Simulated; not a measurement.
# Infrared spectrum of RbCl from first principles

RbCl, cubic, space group Pm3̄m (No. 221); a = 3.783 Å. Zone-centre modes computed with LDA by density-functional perturbation theory on 2 × 2 × 2 wavevectors (a plane-wave cutoff of 762 eV and 6 × 6 × 6 k-points). Each line is drawn with a width of 4 cm⁻¹, chosen for the plot; the lines are those of transverse modes, and the longitudinal ones of polar modes lie higher.

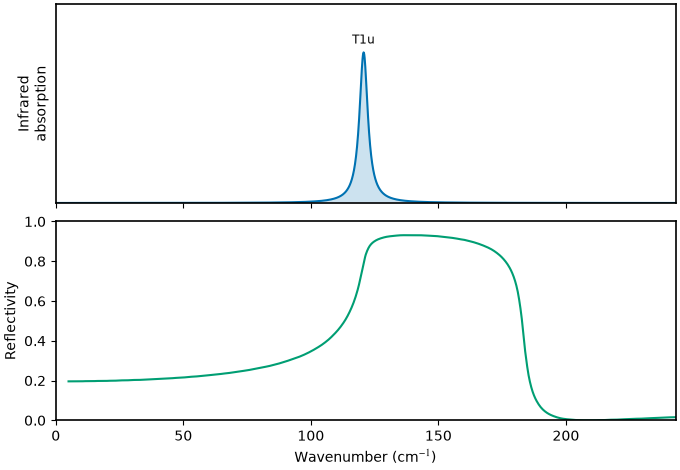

With two atoms in the primitive cell there are 3 optical modes. The two transverse ones lie at 120.7 cm⁻¹; the longitudinal one is lifted by its electric field. The vibrations raise the dielectric constant from 2.91 (electrons alone) to 6.69. By the Lyddane–Sachs–Teller relation the longitudinal partner of the single infrared mode then lies at 183 cm⁻¹. More than 80 % of the light is reflected from about 120 to 175 cm⁻¹: the reststrahlen band. The reflectivity treats each mode as an oscillator whose damping is assumed to be 2 % of its frequency.

This is not the usual form of RbCl, which has the space group Fm3̄m.

Measured cost: 22 s on 4 threads of Arm Neoverse V1, shared host (DFPT phonons, LDA, RbCl, 2 atoms, k-mesh 6×6×6, cutoff 761.9 eV, q-mesh 2×2×2).
